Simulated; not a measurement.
# Se on the F site in MgF₂: how the atoms around it move

Se on the F site in MgF₂, a crystal with space group P4₂/mnm: neutral, in a supercell of 72 atoms whose total spin moment was set to 1 μB. The atoms were relaxed with PBEsol.

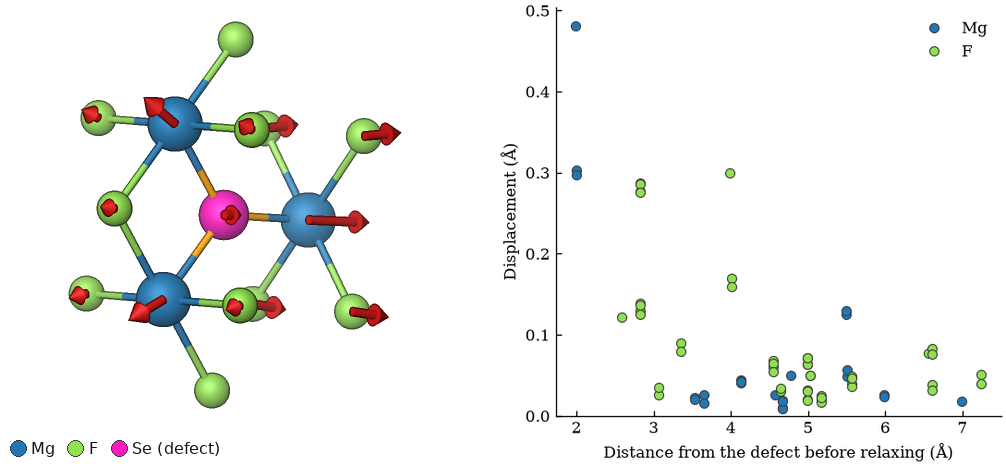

Left: the surroundings of the defect before relaxing, with arrows 3 times as long as the displacements. Right: how far each other atom moves.

The nearest neighbours of the Se atom are three Mg. Their distance from it grows from 2.00 to 2.37 Å on average. They don't all do so alike: afterwards they lie between 2.32 and 2.39 Å away. Se itself leaves the site's centre by 0.15 Å. The largest displacement of another atom is 0.48 Å; beyond 4.6 Å, half the shortest distance between a defect and its periodic image, no atom moves by more than 0.13 Å.

Run time: 3.3 min on 4 threads of Arm Neoverse V1, shared host (relaxation of atoms, PBEsol, spin-polarised, Mg24SeF47, 72 atoms, k-mesh 1×1×1, cutoff 420 eV).
